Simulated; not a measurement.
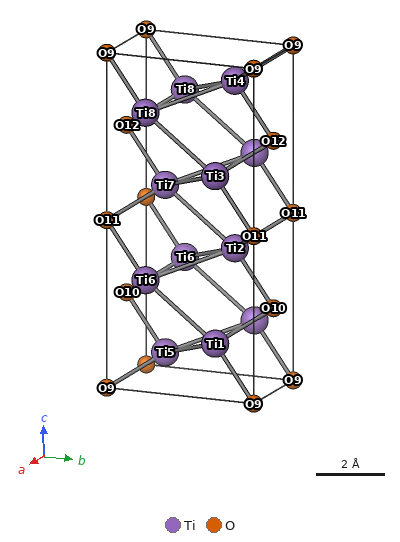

The input geometry (ball-and-stick view of the cell of the calculation, seen slightly off an axis; atoms are numbered from 1 in the order of the input). An atom can appear more than once, as a periodic image.

Single-point calculation, with input and output: Ti₂O

Ti₂O (P-3m1, 12 atoms in the cell), computed with DFT PBEsol, scalar-relativistic, plane waves, PAW, no spin polarisation.

The structure derives from an entry of the Crystallography Open Database. It belongs to a series of runs on one base structure; here: the relaxed cell repeated 4 times. Figures and captions count atoms from 1; the log counts them from 0 in places.

The input
```yaml
crystal:
  lattice:
    - [1.4764759904, -2.5573314315, 0.0]
    - [0.0, 0.0, -4.7237336578]
    - [8.8588559424, 5.1146628631, 0.0]
  atoms:
    - { symbol: Ti, position: [0.0, 0.7373250292, 0.1666666667] }
    - { symbol: Ti, position: [0.5, 0.7373250292, 0.4166666667] }
    - { symbol: Ti, position: [0.0, 0.7373250292, 0.6666666667] }
    - { symbol: Ti, position: [0.5, 0.7373250292, 0.9166666667] }
    - { symbol: Ti, position: [0.5, 0.2626749708, 0.0833333333] }
    - { symbol: Ti, position: [0.0, 0.2626749708, 0.3333333333] }
    - { symbol: Ti, position: [0.5, 0.2626749708, 0.5833333333] }
    - { symbol: Ti, position: [0.0, 0.2626749708, 0.8333333333] }
    - { symbol: O, position: [1.0, 1.0, 0.0] }
    - { symbol: O, position: [0.5, 1.0, 0.25] }
    - { symbol: O, position: [0.0, 1.0, 0.5] }
    - { symbol: O, position: [0.5, 1.0, 0.75] }
basis:
  ecutwfc: 420
kpoints:
  mp_grid: { grid: [16, 10, 5] }
hamiltonian:
  xc: pbesol
scf:
  occupations: { method: gaussian, width: 0.15 }
output:
  forces: true
  stress: true
  eigenvalues: true
```

Hardware: 2 threads of Arm Neoverse V1, 24 GiB of memory available, shared host.

Run as:
```bash
dft run input.yaml --threads 2 --pin off --max-ram 5120MiB --backend cpu --events-out ev --progress --plain --runs-dir out
```

What the program printed
```
Engine: dft, aarch64-unknown-linux-gnu
Pseudopotentials: kind: paw
Pseudopotential: Ti, paw, valence charge 12, recommended cutoff 420 eV (normal), Ti.paw
Pseudopotential: O, paw, valence charge 6, recommended cutoff 420 eV (normal), O.paw
Functional definition: PBEsol
  exchange = pbesol_x
  correlation = pbesol_c
Crystal: 12 atoms, lattice volume = 142.688 Å³
Basis set: ecut = 420 eV, 2785 PW (Γ), exchange–correlation on 40×64×144 points (8 copies of the dense FFT grid, shifted against one another)
Bands: 72, of which v1, the nominal top of the filled ones, is band 60 counted from 1 (59 counted from 0)
Symmetry: 16 space group operations
Space group: P-3m1 (ITA 164), of the structure as read, at distance tolerance 5.2e-5 Å
k-points: 234 of 800
Non-local potential: Ti, projectors of the file, l = 0: 3, l = 1: 2, l = 2: 3, l = 3: 1
Non-local potential: O, projectors of the file, l = 0: 2, l = 1: 2, l = 2: 1
PAW form: soft (Blöchl's): semilocal exchange-correlation on the pseudo side does not see the compensation charge
PAW frozen core: Ti, regenerated for the run's functional, and the local potential with it (the file was generated under x = pbe(κ = 0.804, μ = 0.2195149727645171), c = pbe(β = 0.06672455060314922))
PAW frozen core: O, regenerated for the run's functional, and the local potential with it (the file was generated under x = pbe(κ = 0.804, μ = 0.2195149727645171), c = pbe(β = 0.06672455060314922))
PAW one-centre angular grid: Ti, 590 points (default); XC on 64 Gauss nodes
PAW one-centre angular grid: O, 110 points (default); XC on 64 Gauss nodes
Initial density: superposition of atomic densities (neutral atoms: chi_scale 0, normalization atom), corrected by the library's trained network
Initial wavefunctions: pseudopotential atomic-orbital guess
Functional: x = pbesol(κ = 0.804, μ = 0.12345679012345678), c = pbesol(β = 0.046)
SCF iter   1: F=—  HF=-22047.368692 eV  |F-HF|=—  |Δ(HF+E_count)|=         —  Δρ=1.35e-2  dr2=2.15e-1  ethr=1.77e-3  ⟨swp⟩=4.8  Hψ=61883  notcnv=0
preconditioner: auto → Kerker (q_TF=auto, 2.651 Å⁻¹)  [metal: Δε(μ)=0.007 eV  Ē_g=7.916 eV  σ=0.150 eV  W_gap=0.03  n_scr=44 (ndim 8)  ℏωp=23.3 eV  f_vac=0.000  D(μ)=4.14/eV (n_scr^D=26)]
SCF iter   2: F=—  HF=-22047.321650 eV  |F-HF|=—  |Δ(HF+E_count)|=   4.70e-2  Δρ=5.14e-3  dr2=4.14e-2  ethr=1.79e-4  ⟨swp⟩=2.1  Hψ=24349  notcnv=0  defer=108
SCF iter   3: F=—  HF=-22047.313793 eV  |F-HF|=—  |Δ(HF+E_count)|=   7.86e-3  Δρ=1.46e-3  dr2=5.56e-3  ethr=3.45e-5  ⟨swp⟩=2.0  Hψ=19703  notcnv=0  defer=108
SCF iter   4: F=—  HF=-22047.312409 eV  |F-HF|=—  |Δ(HF+E_count)|=   1.38e-3  Δρ=3.14e-4  dr2=3.61e-4  ethr=4.63e-6  ⟨swp⟩=2.0  Hψ=19075  notcnv=0  defer=108
SCF iter   5: F=—  HF=-22047.312301 eV  |F-HF|=—  |Δ(HF+E_count)|=   1.08e-4  Δρ=1.28e-4  dr2=3.24e-5  ethr=3.01e-7  ⟨swp⟩=2.5  Hψ=24669  notcnv=0  defer=108
SCF iter   6: F=—  HF=-22047.311897 eV  |F-HF|=—  |Δ(HF+E_count)|=   4.05e-4  Δρ=4.49e-5  dr2=2.41e-6  ethr=2.70e-8  ⟨swp⟩=2.5  Hψ=29122  notcnv=0  defer=265
SCF iter   7: F=—  HF=-22047.311896 eV  |F-HF|=—  |Δ(HF+E_count)|=   4.62e-7  Δρ=8.77e-6  dr2=1.57e-7  ethr=2.01e-9  ⟨swp⟩=2.7  Hψ=30096  notcnv=0  defer=314
SCF iter   8: F=-22047.311896 eV  HF=-22047.311896 eV  |F-HF|=6.93e-9  |Δ(HF+E_count)|=   3.95e-8  Δρ=2.37e-6  dr2=9.80e-9  ethr=8.33e-11  ⟨swp⟩=11.6  Hψ=64220  notcnv=0
SCF 1 converged in 8 iterations: F = -22047.311896 eV  dr2 = 9.80e-9
  greatest PAW one-centre occupation: 0.999 electrons in one spin orbital (limit 2), on the Ti atom at site 7 (counted from 0), in its partial waves of l = 0
```

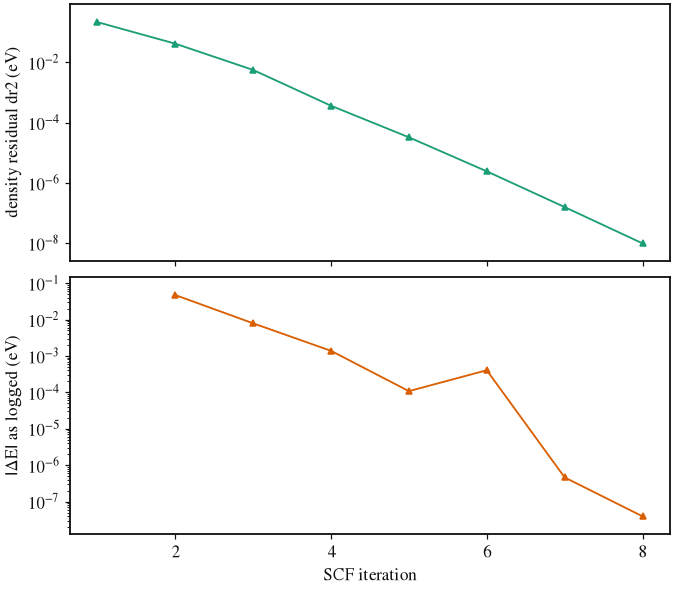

Convergence of the self-consistent field: density residual dr2 and size of the energy change against the SCF iteration. The residual falls at every step.

```
SCF converged after 8 iterations
Free energy (F): -22047.311896 eV
Harris-Foulkes:  -22047.311896 eV  (|F-HF|=6.93e-9)
Internal energy: -22047.264550 eV  (E = F + TS)
E sigma→0 (E₀):  -22047.288223 eV
Entropy (-TS):   -0.047346 eV (-3.946 meV/atom)
Fermi energy:    15.551456 eV
--- Per-component energies (eV) ---
  E_band       = -1012.809685
  E_kinetic    = 2895.713444
  E_local      = -6996.489218  (includes V_loc(G=0)·N_el)
  E_nonlocal   = 263.520805
  E_hartree    = 2844.034513
  E_xc         = -1074.390471
  E_vxc        = -1358.934195  (∫ρ·V_xc dr)
  E_paw        = -8788.695734  (= ΣΔE_a)
  E_vpaw       = -1504.698969  (= ΣTr[D̂ρ^β])
  E_aug_tail   = 0.010339  (compensation charges beyond the density's cutoff)
  E_ewald      = -11192.224453
  E_core_change = 1.256226  (= ΣΔE_core)
  E_smearing   = -0.047346  (= −TS)
  E_closure    = 0.000000  (closes the sum)
  Σ components = -22047.311896   (vs F -22047.311896, Δ=0.00e0)
--- Forces (eV/Å), atoms counted from 1 ---
  atom   1  Ti    -0.00003963    -0.00002288     0.00060149
  atom   2  Ti    -0.00003963    -0.00002288     0.00060149
  atom   3  Ti    -0.00003963    -0.00002288     0.00060149
  atom   4  Ti    -0.00003963    -0.00002288     0.00060149
  atom   5  Ti     0.00003963     0.00002288    -0.00060149
  atom   6  Ti     0.00003963     0.00002288    -0.00060149
  atom   7  Ti     0.00003963     0.00002288    -0.00060149
  atom   8  Ti     0.00003963     0.00002288    -0.00060149
  atom   9  O      0.00000000     0.00000000     0.00000000
  atom  10  O      0.00000000     0.00000000     0.00000000
  atom  11  O      0.00000000     0.00000000     0.00000000
  atom  12  O      0.00000000     0.00000000     0.00000000
  max |Σ_I F_I| component: 1.08e-19 eV/Å
--- Stress (GPa, compression-positive) ---
        0.005426       0.002844       0.002847
        0.002844       0.002143       0.001644
        0.002847       0.001644       0.044229
  P = ⅓ Tr σ = 0.0173 GPa (0.173 kbar)
--- Band table (eV; the first three rows and the last of 234) ---
  k-point 0: bands = ["-41.3735", "-41.3180", "-41.3180", "-41.2509", "-41.2345", "-41.2148", "-41.2148", "-41.2063", "-18.1760", "-18.0670", "-18.0142", "-18.0142", "-17.8804", "-17.7650", "-17.7650", "-17.7576", "-17.6500", "-17.6500", "-17.6431", "-17.5665", "-17.5665", "-17.5371", "-17.4805", "-17.4805", "-17.4551", "-17.4189", "-17.4189", "-17.4098", "-17.4098", "-17.3908", "-17.3908", "-17.3640", "-5.6689", "-5.4329", "-5.4329", "-5.2376", "7.0687", "7.6530", "7.8567", "7.8567", "8.1558", "8.1558", "8.4299", "8.7969", "9.0102", "9.0102", "9.1926", "9.1926", "11.9010", "12.8619", "13.0767", "13.0767", "14.0714", "14.0714", "14.2556", "15.0488", "15.0879", "15.0879", "15.5410", "15.7491", "16.1261", "16.1261", "16.4317", "16.4317", "16.5965", "16.5965", "16.7514", "16.7515", "16.7575", "16.7575", "16.8701", "17.1659"]
  k-point 1: bands = ["-41.3709", "-41.3358", "-41.2994", "-41.2550", "-41.2334", "-41.2204", "-41.2101", "-41.2059", "-18.1687", "-18.0670", "-18.0533", "-17.9618", "-17.8709", "-17.8487", "-17.7740", "-17.7207", "-17.6766", "-17.6395", "-17.5908", "-17.5756", "-17.5414", "-17.5247", "-17.4946", "-17.4852", "-17.4532", "-17.4347", "-17.4296", "-17.4089", "-17.4048", "-17.3918", "-17.3904", "-17.3648", "-5.6564", "-5.5014", "-5.3682", "-5.2462", "7.1013", "7.5809", "7.6817", "8.0213", "8.1762", "8.2674", "8.4223", "8.8078", "8.9469", "9.0709", "9.0944", "9.1848", "11.9960", "12.8498", "12.8921", "13.1499", "14.0314", "14.2381", "14.2541", "14.9634", "15.0260", "15.2834", "15.3069", "15.7733", "16.1630", "16.3074", "16.3897", "16.4413", "16.4796", "16.5692", "16.6182", "16.8545", "16.8568", "16.8731", "16.8801", "16.9294"]
  k-point 2: bands = ["-41.3633", "-41.3513", "-41.2815", "-41.2660", "-41.2304", "-41.2258", "-41.2070", "-41.2057", "-18.1470", "-18.1124", "-18.0140", "-17.9600", "-17.8737", "-17.8510", "-17.8054", "-17.7807", "-17.6289", "-17.6122", "-17.5972", "-17.5348", "-17.5178", "-17.5045", "-17.4983", "-17.4963", "-17.4643", "-17.4479", "-17.4448", "-17.4396", "-17.4007", "-17.3949", "-17.3767", "-17.3685", "-5.6207", "-5.5666", "-5.3132", "-5.2717", "7.1984", "7.3592", "7.7630", "7.8833", "8.3475", "8.3970", "8.5168", "8.8391", "8.8429", "8.8874", "9.1226", "9.1612", "12.2380", "12.5464", "12.9749", "13.0827", "14.1010", "14.1845", "14.5385", "14.8933", "14.9364", "14.9741", "15.5738", "15.7676", "16.2343", "16.2535", "16.2861", "16.3648", "16.4266", "16.5830", "16.7445", "16.8445", "16.8800", "16.8815", "16.9127", "17.0759"]
  k-point 233: bands = ["-41.2342", "-41.2342", "-41.2342", "-41.2342", "-41.2229", "-41.2229", "-41.2229", "-41.2229", "-18.0836", "-18.0836", "-18.0533", "-18.0533", "-18.0160", "-18.0160", "-17.9877", "-17.9877", "-17.6694", "-17.6694", "-17.6472", "-17.6472", "-17.6274", "-17.6274", "-17.6055", "-17.6055", "-17.5075", "-17.5075", "-17.4989", "-17.4989", "-17.4967", "-17.4967", "-17.4837", "-17.4837", "-5.2468", "-5.2468", "-5.2431", "-5.2431", "7.1856", "7.1856", "7.3084", "7.3084", "8.4026", "8.4026", "8.4134", "8.4134", "8.5088", "8.5088", "8.6901", "8.6901", "14.0670", "14.0670", "14.1596", "14.1596", "14.2615", "14.2615", "14.3346", "14.3346", "14.9371", "14.9371", "15.0505", "15.0505", "15.3114", "15.3114", "15.5285", "15.5285", "16.9794", "16.9794", "17.1454", "17.1454", "17.3131", "17.3131", "17.7473", "17.7473"]
```

Summary

- outcome: converged
- space group (tolerance 0.01 Å): P-3m1 (164)
- electrons treated: 120
- free energy: −22047.3119 eV
- Fermi energy: 15.551 eV
- gap on the k-point mesh: none (metallic)
- pressure: 0.02 GPa
- largest force (length of the vector): 0.001 eV/Å
- wall time: 71 s (CPU time 2.4 min)
- peak memory: 1.6 GiB
